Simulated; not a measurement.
## C2H4Si2: single-point calculation

System: C2H4Si2, SMILES C=[Si]=C=[SiH2].
Method: RKS B3LYP-D4/def2-TZVPP.

The geometry is a minimum found at another level. The geometry comes from this level: PBE0-D4/def2-TZVP.

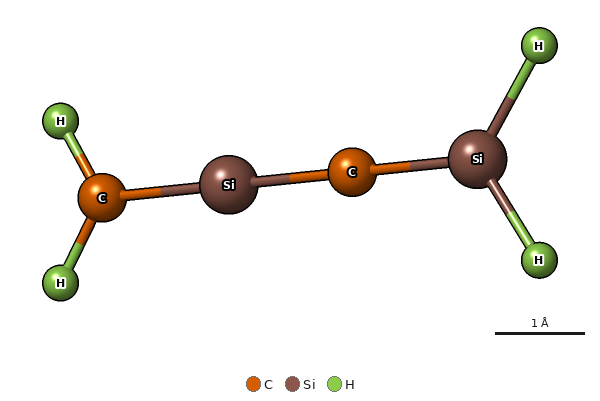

**Figure 1.** The input geometry (ball-and-stick view, seen at a tilt).

**Input**
```yaml
crystal:
  periodic: [false, false, false]
  atoms:
    - {symbol: C, position_ang: [-0.668556, 2.450198, -0.418296]}
    - {symbol: Si, position_ang: [-0.229709, 0.842144, -0.143690]}
    - {symbol: C, position_ang: [0.197538, -0.726668, 0.123848]}
    - {symbol: Si, position_ang: [0.632389, -2.317841, 0.395584]}
    - {symbol: H, position_ang: [-0.126788, 3.061317, -1.127818]}
    - {symbol: H, position_ang: [-1.498737, 2.898536, 0.111176]}
    - {symbol: H, position_ang: [1.756122, -2.995526, -0.290839]}
    - {symbol: H, position_ang: [-0.062260, -3.212159, 1.350044]}
basis:
  gaussian: {orbitals: def2-TZVPP}
hamiltonian: {xc: {name: B3LYP}, dispersion: d4}
```

Hardware: 2 threads of Arm Neoverse V2, 23 GiB of memory available, shared host.

Launched with:
```bash
dft run in.yaml --threads 2 --pin off --events-out ev --progress --plain --max-ram 4352MiB
```

**The program's output**
```
Functional definition: B3LYP
  name "B3LYP"
  cite "Stephens, Devlin, Chabalowski & Frisch, J. Phys. Chem. 98, 11623 (1994) doi:10.1021/j100096a001"
  cite "Becke, Phys. Rev. A 38, 3098 (1988) doi:10.1103/PhysRevA.38.3098"
  cite "Lee, Yang & Parr, Phys. Rev. B 37, 785 (1988) doi:10.1103/PhysRevB.37.785"
  cite "Vosko, Wilk & Nusair, Can. J. Phys. 58, 1200 (1980) doi:10.1139/p80-159"
  parameter a0 = 0.2
  parameter ax = 0.72
  parameter ac = 0.81
  exchange = (1 - a0 - ax)*slater_x + ax*b88_x + a0*exact_x
  correlation = (1 - ac)*vwn_rpa_c + ac*lyp_c
1178 factors; their error is unknown
mean field evaluation 1: about -17871.8758 eV, gradient 9.2e1 eV
mean field evaluation 2: about -17832.9912 eV, gradient 1.2e2 eV
mean field evaluation 4: about -17890.8930 eV, gradient 2.2e1 eV
mean field evaluation 8: about -17892.1574 eV, gradient 1.0e-1 eV
mean field evaluation 16: about -17892.1786 eV, gradient 2.4e-4 eV
mean field -17892.17855170 eV, -657.5254340207 hartree, gradient 2.8e-5 eV, S^2 0.000000; 0 other end points of the search recorded, 0 dependent functions left out
reference -17892.17881931 eV, -657.5254438552 hartree; 22, 22 occupied and 180, 180 virtual orbitals, 1178 factors
Total energy: -17892.49586247 eV, -657.5370949765 hartree
```

**Key numbers**

| quantity | value |
| --- | --- |
| outcome | converged |
| total energy | −17892.4959 eV |
| mean-field energy | −17892.1788 eV |
| dispersion energy | −0.3170 eV |
| SCF solution under orbital rotations | stable |
| wall time | 2.9 s (CPU time 5.6 s) |
| peak memory | 0.32 GiB |
